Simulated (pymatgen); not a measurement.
# V₂O₅ seen with X-rays and with neutrons

V₂O₅ (space group Pbam, No. 55); a = 5.721 Å, b = 10.713 Å and c = 3.325 Å (computed by DFT). Both patterns were computed from this one structure by kinematic theory, for X-rays of 0.4592 Å and neutrons of 2.0775 Å (nuclear scattering alone). The axis d doesn’t depend on the wavelength, so lines of the same planes stand at the same place.

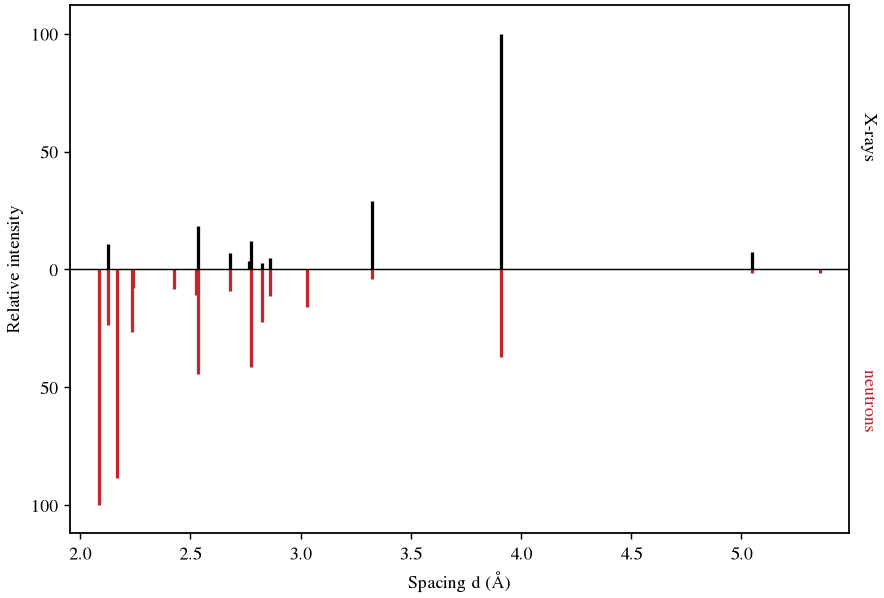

In the range that both cover, (120) (d = 3.910 Å) is the strongest line with X-rays and (041) (d = 2.086 Å) with neutrons. (111) goes from 12 % with X-rays to 41 % with neutrons. (120) goes from 100 % with X-rays to 37 % with neutrons. X-rays scatter from electrons, so V with 23 of them outweighs O with 8, and the atoms' scattering falls off towards small d. Neutrons scatter from nuclei, without such a fall-off, and with scattering lengths that have nothing to do with the number of electrons: −0.4 fm for V and 5.8 fm for O. The negative sign of V means a phase opposite to that of the other nuclei. The X-ray pattern was computed with the atoms at rest, the neutron pattern with a B factor of 0.4 Å². Both patterns are scaled to their strongest line in the range shown; lines under about 2 % are missing. Whether V₂O₅ takes this structure at room conditions isn't tested here.

Measured cost of the runs behind these results (pymatgen, V2O5), all on 1 thread of Arm Neoverse N1, shared host:

| run | wall time |
| --- | --- |
| X-ray powder pattern | 2.8 s |
| neutron powder pattern | 2.9 s |
